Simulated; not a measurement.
# How the atoms sit in NbB₂

NbB₂ (space group P6/mmm, No. 191); a = 3.095 Å and c = 3.289 Å. The picture shows the structure after relaxing cell and atoms with PBEsol.

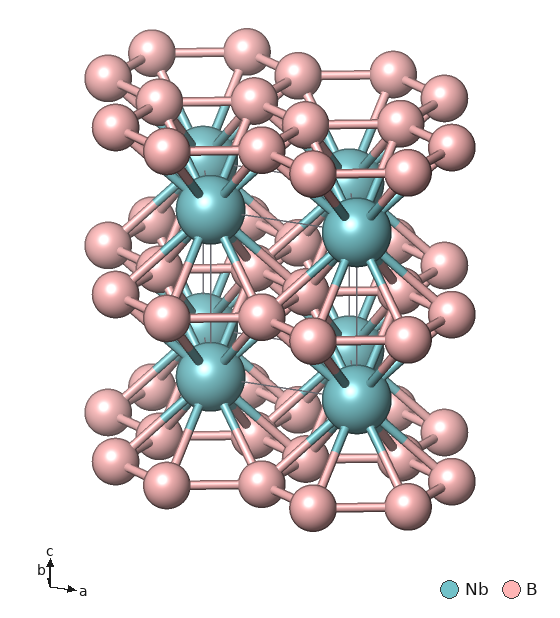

Atoms beyond the cell are drawn where they complete the neighbours of those inside.

## Exercises

1. How many B atoms surround each Nb, and how far away?
2. And seen from B: to which atoms is it bound?

## Answers

1. Twelve B, 2.43 Å away.
2. To three B and six Nb.

Measured cost: 7 s on 4 threads of Arm Neoverse V2, shared host (cell relaxation, PBEsol, NbB2, 3 atoms, k-mesh 18×18×16, cutoff 420 eV).
